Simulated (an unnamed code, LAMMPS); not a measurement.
# How settings change the result for glassy 29TiO2-71Al2O3 (mol %) (137 atoms)

Aim: see how far forces, energy, pressure and gap of glassy 29TiO2-71Al2O3 (mol %) (137 atoms) move when the settings change, and what each change costs. A setting counts as converged where the r.m.s. difference of forces stays under 1 % of the r.m.s. force.

Program: the unnamed code. Level of theory: Kohn-Sham DFT, PBE, PAW (set soft_2), plane waves. Results are calculated unless marked as measured.

### 1. Set-up

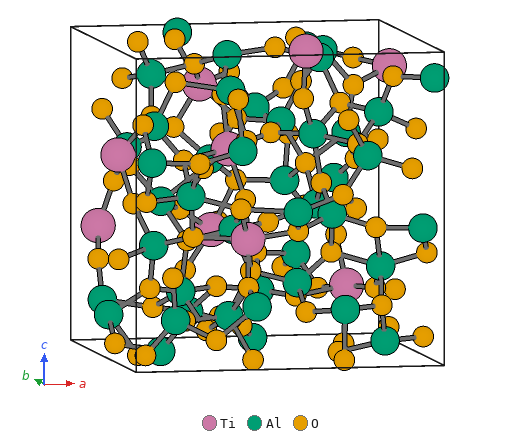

The starting structure, seen slightly off an axis (titanium pink, aluminium teal, oxygen orange). Bonds to atoms that aren't drawn are left out. Some periodic images of atoms are drawn too.

The cell holds 137 atoms: 9 Ti, 44 Al and 84 O. Cell: a = 11.399 Å, b = 11.399 Å, c = 11.399 Å, α = 90.0°, β = 90.0°, γ = 90.0°. 137 atoms (9 Ti, 44 Al, 84 O) placed at random at 3.12 g/cm³, melted at 4000 K for 10 ps at fixed volume with the Morse and Coulomb pair potential with partial charges (Pedone, Malavasi, Menziani, Cormack and Segre, J. Phys. Chem. B 110, 11780 (2006)). Quenched from 4000 K to 300 K at 1000 K/ps and fixed volume, held 10 ps at zero pressure.

What the set-up can't give: The quench rate of 1000 K/ps is orders of magnitude faster than experiment, which tends to freeze in extra defects. The network of bonds at the start is that of the classical potential that made the cell, and needn't be the one that DFT or experiment would give. Only the Γ point is sampled in the main run, in a cell whose shortest periodic width is 11 Å.

### 2. Making the structure

A classical potential makes the cell.

This step: classical MD, Morse and Coulomb pair potential with partial charges (Pedone, Malavasi, Menziani, Cormack and Segre, J. Phys. Chem. B 110, 11780 (2006)) (LAMMPS 22 Jul 2025 - Update 4).

Contents of in.lmp:

```
# melt-quench of Ti9Al44O84
units metal
atom_style charge
boundary p p p
region box block 0 11.6433 0 11.6433 0 11.6433
create_box 3 box
mass 1 47.8670   # Ti
mass 2 26.9815   # Al
mass 3 15.9990   # O
create_atoms 1 random 9 154481 NULL overlap 1.5 maxtry 2000
create_atoms 2 random 44 154488 NULL overlap 1.5 maxtry 2000
create_atoms 3 random 84 154495 NULL overlap 1.5 maxtry 2000
pair_style hybrid/overlay pedone 5.5 coul/long 8.0
pair_coeff * * coul/long
pair_coeff 1 3 pedone 0.024235 2.254703 2.708943 1   # Ti-O
pair_coeff 2 3 pedone 0.361581 1.900442 2.164818 0.9   # Al-O
pair_coeff 3 3 pedone 0.042395 1.379316 3.618701 22   # O-O
set type 1 charge 2.4
set type 2 charge 1.8
set type 3 charge -1.2
kspace_style pppm 1.0e-4
neigh_modify delay 0 every 1 check yes
thermo_style custom step time temp pe press density
thermo_modify norm yes
timestep 0.002
thermo 100
min_style cg
minimize 1e-4 1e-4 200 2000
reset_timestep 0
velocity all create 4000 154482 mom yes dist gaussian
fix lim all nve/limit 0.05
fix lan all langevin 4000 4000 0.2 154483 zero yes
thermo 500
run 1000 post no
# [... 7 lines left out ...]
fix md all nvt temp 4000 300 0.2
run 1850 post no
unfix md
thermo 1666
fix md all npt temp 300 300 0.2 iso 0 0 2
run 5000 post no
unfix md
write_dump all custom glass.dump id type xs ys zs modify sort id
```

Run with:

```sh
> lmp -in in.lmp -log none -nocite
```

Numbers of over 12 decimals in the logs are rounded to 6 here.

Log:

```text
LAMMPS (22 Jul 2025 - Update 4)
Created orthogonal box = (0 0 0) to (11.6433 11.6433 11.6433)
Created 9 atoms
Created 44 atoms
Created 84 atoms
PPPM initialization ...
  G vector (1/distance) = 0.37625648
  grid = 12 12 12
  estimated relative force accuracy = 7.859375e-05
   Step          Time           Temp          PotEng         Press         Density
         0   0              0             -2.6549294      907082.73      3.1159603
        77   0.154          0             -13.812927     -26997.849      3.1159603
77 steps with 137 atoms
Minimization stats:
  Stopping criterion = energy tolerance
[... 17 lines left out ...]
[... 1 line left out ...]
5000 steps with 137 atoms
   Step          Time           Temp          PotEng         Press         Density
[... 12 lines left out ...]
1850 steps with 137 atoms
   Step          Time           Temp          PotEng         Press         Density
[... 1 line left out ...]
      8330   16.66          265.45372     -13.883243     -7031.6166      3.2383015
      9996   19.992         316.81159     -13.894768      6823.9216      3.3431973
     11662   23.324         300.72251     -13.901543     -10648.432      3.2985808
     12850   25.7           280.5807      -13.898687     -2675.7285      3.3209488
5000 steps with 137 atoms
```

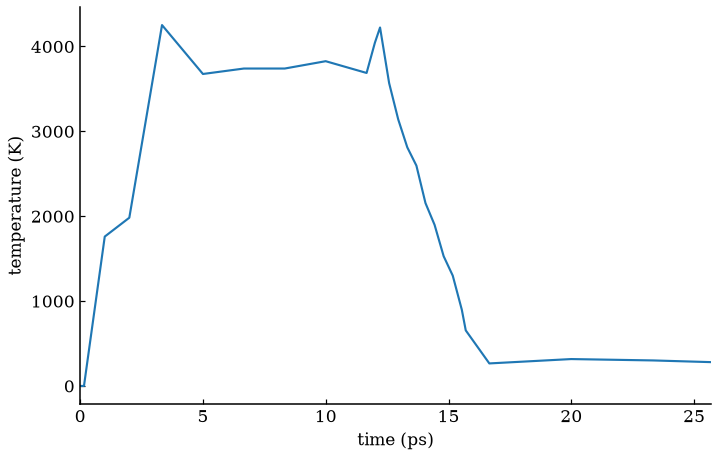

Temperature, plotted against time.

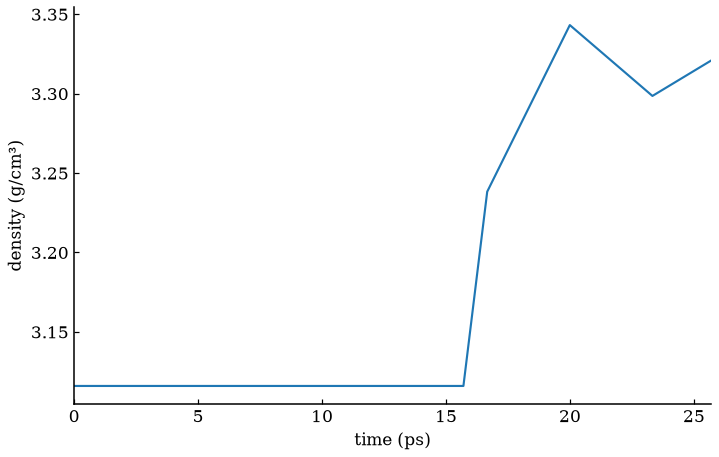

Density against time.

### 3. Plane-wave single point

The first run fixes the reference, at a cutoff of 420 eV.

Contents of input.yaml:

```yaml
crystal:
  lattice:
    - [11.39863, 0.0, 0.0]
    - [0.0, 11.39863, 0.0]
    - [0.0, 0.0, 11.39863]
  atoms:
    - { symbol: Ti, position: [0.36174, 0.73831, 0.83618] }
    - { symbol: Ti, position: [0.07259, 0.92114, 0.37177] }
    - { symbol: Ti, position: [0.40918, 0.21958, 0.39244] }
    - { symbol: Ti, position: [0.80566, 0.57858, 0.201] }
    - { symbol: Ti, position: [0.045, 0.48888, 0.64255] }
    - { symbol: Ti, position: [0.99491, 0.81607, 0.87239] }
    - { symbol: Ti, position: [0.60049, 0.23115, 0.98804] }
    - { symbol: Ti, position: [0.41248, 0.79575, 0.36438] }
    - { symbol: Ti, position: [0.37993, 0.38249, 0.66579] }
    - { symbol: Al, position: [0.34007, 0.97208, 0.9771] }
    - { symbol: Al, position: [0.85414, 0.28708, 0.29124] }
    - { symbol: Al, position: [0.00921, 0.46286, 0.13659] }
    - { symbol: Al, position: [0.86211, 0.25629, 0.05543] }
    - { symbol: Al, position: [0.69273, 0.82327, 0.2791] }
    - { symbol: Al, position: [0.39348, 0.00489, 0.19988] }
    - { symbol: Al, position: [0.11777, 0.27602, 0.75446] }
    - { symbol: Al, position: [0.04593, 0.73152, 0.15565] }
    - { symbol: Al, position: [0.14977, 0.33008, 0.02962] }
    - { symbol: Al, position: [0.82733, 0.68829, 0.6769] }
    - { symbol: Al, position: [0.57891, 0.91136, 0.73963] }
    - { symbol: Al, position: [0.35851, 0.27514, 0.14425] }
    - { symbol: Al, position: [0.25572, 0.52283, 0.19906] }
    - { symbol: Al, position: [0.8349, 0.91074, 0.5093] }
    - { symbol: Al, position: [0.76423, 0.05836, 0.669] }
    - { symbol: Al, position: [0.13966, 0.79675, 0.63399] }
    - { symbol: Al, position: [0.70057, 0.10044, 0.17484] }
    - { symbol: Al, position: [0.35471, 0.2259, 0.86859] }
    - { symbol: Al, position: [0.39535, 0.4706, 0.95608] }
    - { symbol: Al, position: [0.95973, 0.13825, 0.42506] }
    - { symbol: Al, position: [0.53502, 0.63139, 0.18663] }
    - { symbol: Al, position: [0.75795, 0.97716, 0.92338] }
    - { symbol: Al, position: [0.14777, 0.09147, 0.15307] }
    [... 99 atom lines left out ...]
    - { symbol: O, position: [0.99915, 0.31901, 0.0595] }
    - { symbol: O, position: [0.70472, 0.33877, 0.33406] }
    - { symbol: O, position: [0.72297, 0.83184, 0.43121] }
    - { symbol: O, position: [0.72736, 0.33515, 0.01574] }
    - { symbol: O, position: [0.77014, 0.57199, 0.36462] }
    - { symbol: O, position: [0.87968, 0.79055, 0.58197] }
kpoints:
  mp_grid: { grid: [1, 1, 1] }
hamiltonian:
  xc: pbe
scf:
  occupations: { method: fixed }
output:
  forces: true
  stress: true
  populations: intrinsic
  dos:
    method: { smearing: { sigma: 0.15 } }
    de: 0.1
    projected: { site_lists: { Al: [Al], O: [O], Ti: [Ti] } }
  eigenvalues: true
  write_density: true
  write_potential: true
  volumetric_format: npy
```

Run with:

```sh
> dft run input.yaml --threads 8 --pin off --max-ram 15872MiB --backend cpu --events-out ev --progress --plain --runs-dir out
```

Log:

```text
Engine: dft, x86_64-unknown-linux-gnu
Pseudopotentials: kind: paw
Pseudopotential: Ti, paw, valence charge 12, recommended cutoff 420 eV (normal), Ti.paw
Pseudopotential: Al, paw, valence charge 3, recommended cutoff 420 eV (normal), Al.paw
Pseudopotential: O, paw, valence charge 6, recommended cutoff 420 eV (normal), O.paw
[... 5 lines on functional and potentials left out ...]
Crystal: 137 atoms, lattice volume = 1481.010 Å³
Basis set: ecut = 420 eV, 28887 PW (Γ), exchange–correlation on 160×160×160 points (8 copies of the dense FFT grid, shifted against one another)
Bands: 509, of which v1, the nominal top of the filled ones, is band 372 counted from 1 (371 counted from 0)
Symmetry: 1 space group operations
Space group: P1 (ITA 1), of the structure as read, at distance tolerance 1.1e-4 Å
k-points: 1
[... 7 lines on functional and potentials left out ...]
Initial density: superposition of atomic densities (neutral atoms: chi_scale 0, normalization atom), corrected by the library's trained network
Initial wavefunctions: pseudopotential atomic-orbital guess
Functional: x = pbe(κ = 0.804, μ = 0.219515), c = pbe(β = 0.066725)
SCF iter   1: F=—  HF=-93981.430043 eV  |F-HF|=—  |Δ(HF+E_count)|=         —  Δρ=3.91e-3  dr2=3.07e-1  ethr=1.77e-3  ⟨swp⟩=5.0  Hψ=1794  notcnv=0  defer=133
preconditioner: auto → Resta (q_TF=auto, 2.433 Å⁻¹)  ε∞=4.2  [insulator: Δε(μ)=2.015 eV  Ē_g=13.932 eV  n_scr=364 (ndim 8)  ℏωp=25.0 eV  f_vac=0.051  ε∞_Penn≈4.2]
SCF iter   2: F=—  HF=-93981.388768 eV  |F-HF|=—  |Δ(HF+E_count)|=   4.13e-2  Δρ=2.16e-3  dr2=7.20e-2  ethr=4.13e-5  ⟨swp⟩=2.0  Hψ=937  notcnv=0  defer=135
SCF iter   3: F=—  HF=-93981.386607 eV  |F-HF|=—  |Δ(HF+E_count)|=   2.16e-3  Δρ=1.20e-3  dr2=3.16e-2  ethr=9.68e-6  ⟨swp⟩=2.0  Hψ=750  notcnv=0  defer=135
SCF iter   4: F=—  HF=-93981.385220 eV  |F-HF|=—  |Δ(HF+E_count)|=   1.39e-3  Δρ=6.42e-4  dr2=8.12e-3  ethr=4.24e-6  ⟨swp⟩=2.0  Hψ=750  notcnv=0  defer=135
SCF iter   5: F=—  HF=-93981.384185 eV  |F-HF|=—  |Δ(HF+E_count)|=   1.03e-3  Δρ=2.26e-4  dr2=7.72e-4  ethr=1.09e-6  ⟨swp⟩=2.0  Hψ=748  notcnv=0  defer=133
SCF iter   6: F=—  HF=-93981.384305 eV  |F-HF|=—  |Δ(HF+E_count)|=   1.20e-4  Δρ=1.25e-4  dr2=2.35e-4  ethr=1.04e-7  ⟨swp⟩=2.0  Hψ=748  notcnv=0  defer=132
SCF iter   7: F=—  HF=-93981.384328 eV  |F-HF|=—  |Δ(HF+E_count)|=   2.27e-5  Δρ=5.62e-5  dr2=5.33e-5  ethr=3.16e-8  ⟨swp⟩=2.0  Hψ=748  notcnv=0  defer=131
SCF iter   8: F=—  HF=-93981.383735 eV  |F-HF|=—  |Δ(HF+E_count)|=   5.92e-4  Δρ=2.12e-5  dr2=7.44e-6  ethr=7.16e-9  ⟨swp⟩=2.0  Hψ=876  notcnv=0  defer=131
SCF iter   9: F=—  HF=-93981.383740 eV  |F-HF|=—  |Δ(HF+E_count)|=   4.90e-6  Δρ=1.15e-5  dr2=2.27e-6  ethr=1.00e-9  ⟨swp⟩=2.0  Hψ=730  notcnv=0  defer=131
SCF iter  10: F=—  HF=-93981.383741 eV  |F-HF|=—  |Δ(HF+E_count)|=   9.90e-7  Δρ=6.75e-6  dr2=7.94e-7  ethr=3.05e-10  ⟨swp⟩=2.0  Hψ=743  notcnv=0  defer=131
SCF iter  11: F=-93981.383741 eV  HF=-93981.383741 eV  |F-HF|=4.46e-8  |Δ(HF+E_count)|=   1.58e-7  Δρ=2.45e-6  dr2=9.33e-8  ethr=1.34e-11  ⟨swp⟩=19.0  Hψ=4582  notcnv=0
SCF 1 converged in 11 iterations: F = -93981.383741 eV  dr2 = 9.33e-8
  greatest PAW one-centre occupation: 0.999 electrons in one spin orbital (limit 2), on the Ti atom at site 2 (counted from 0), in its partial waves of l = 0
SCF converged after 11 iterations
Free energy (F): -93981.383741 eV
Harris-Foulkes:  -93981.383741 eV  (|F-HF|=4.46e-8)
Internal energy: -93981.383741 eV  (E = F + TS)
E sigma→0 (E₀):  -93981.383741 eV
Fermi energy:    6.508069 eV
--- Per-component energies (eV) ---
  E_band       = -2862.420827
  E_kinetic    = 18605.134304
  E_local      = -48929.668946  (includes V_loc(G=0)·N_el)
  E_nonlocal   = 4503.020278
  E_hartree    = 19064.450971
  E_xc         = -8937.976125
  E_vxc        = -10430.359276  (∫ρ·V_xc dr)
  E_paw        = -43317.093494  (= ΣΔE_a)
  E_vpaw       = -4739.661090  (= ΣTr[D̂ρ^β])
  E_aug_tail   = 0.212574  (compensation charges beyond the density's cutoff)
  E_ewald      = -34969.463304
  E_smearing   = -0.000000  (= −TS)
  E_closure    = -0.000000  (closes the sum)
  Σ components = -93981.383741   (vs F -93981.383741, Δ=0.00e0)
--- Forces (eV/Å), atoms counted from 1 ---
  atom   1  Ti    -0.51752988     0.66220163     0.15015036
  atom   2  Ti    -1.70008150    -2.60866357     0.39306595
  atom   3  Ti    -1.44385298     0.01006920     1.46361451
  atom   4  Ti    -1.50495619    -0.71762649     1.79473251
  atom   5  Ti    -1.84057900     1.46589831     1.45082547
  atom   6  Ti     1.27389868    -2.31948627     2.66104961
  atom   7  Ti    -0.60413464     0.39634991    -0.41002220
  atom   8  Ti     0.02211545    -0.54809596     1.44430391
  atom   9  Ti    -1.26063448     0.26249717    -0.05723568
  atom  10  Al     1.04216413    -0.10133070    -1.43797917
  atom  11  Al    -1.18214793     0.38495510     0.54294207
  atom  12  Al    -0.66182398    -1.04047201    -0.98966262
  atom  13  Al    -0.00647363     1.13868024    -2.12417870
  atom  14  Al    -0.77132139     0.95816530     0.42307641
[...]
atom 136  O      1.35485800     0.64046312    -1.09095291
  atom 137  O      0.87056230    -1.26957976    -0.05206403
  max |Σ_I F_I| component: 5.46e-5 eV/Å
--- Stress (GPa, compression-positive) ---
       12.220422       0.166029       0.529269
        0.166017      11.992814       1.328430
        0.529282       1.328421       9.337332
  P = ⅓ Tr σ = 11.1835 GPa (111.835 kbar)
--- Band table (eV) ---
  k-point 0: bands = ["-51.4707", "-50.9001", "-50.8899", "-50.7068", [... 493 levels ...], "16.1811", "16.1953", "16.2519", "16.3321", "16.3557", "16.3907", "16.4295", "16.4943", "16.5152", "16.5579", "16.6048", "16.6339"]
--- intrinsic populations: 137 sites ---
  site symbol       q [e]
     0     Ti     10.5292
     1     Ti     10.6493
     2     Ti     10.5610
[...]
136      O      6.9618
  spilling = -0.000000 (of n_electrons = 744.000000)
```

It took 16 s on 8 threads of Intel Xeon Platinum 8488C (Sapphire Rapids), shared host; peak memory 2.4 GiB.

The run gave:

```yaml
free_energy: -93981.3837 eV
free_energy_per_atom: -685.9955 eV/atom
scf_cycles: 11
pressure: 11.18 GPa
r_m_s_force_component: 1.031 eV/Å
longest_force: 4.22 eV/Å
fermi_energy: 6.508 eV
spacing_of_highest_filled_and_lowest_empty_level: 1.751 eV
```

The r.m.s. force component of 1.0 eV/Å and the pressure of 11 GPa set the scale for the differences below.

[end of part 1 of 4]

[Logs are printed without paths, hosts, clocks, repeated set-up lines and the standing remarks that a program may print on its own settings, such as how far it seeks lower states.]

[Hosts, paths, dates, database ids (printed as entryN), source tags and the programs' standing remarks are cut or masked in the printed files.]
